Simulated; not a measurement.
# Relaxation around N on the C site in SiC

N on the C site in SiC, a crystal with space group P6₃mc: charge state −1, in a supercell of 108 atoms. The atoms were relaxed with r²SCAN.

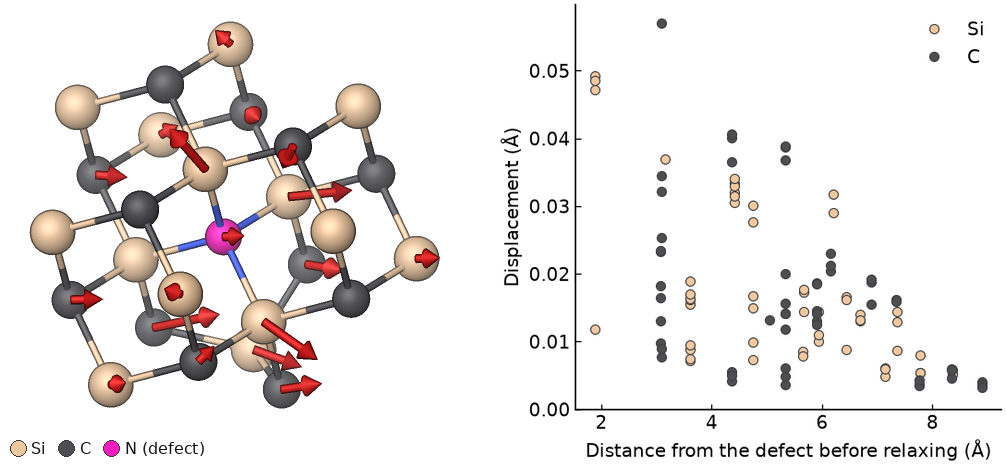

Left: the surroundings of the defect before relaxing, with arrows 26 times as long as the displacements. Right: how far each other atom moves.

The nearest neighbours of the N atom are four Si. Their distance from it grows from 1.89 to 1.92 Å on average. The largest displacement of another atom is 0.06 Å; beyond 4.6 Å, half the shortest distance between a defect and its periodic image, no atom moves by more than 0.04 Å.

Cost of the run (relaxation of atoms, r2SCAN, Si54C53N, 108 atoms, charge -1, k-mesh 1×1×1, cutoff 500 eV): 4.7 min of wall time on 4 threads of Arm Neoverse V1, shared host.
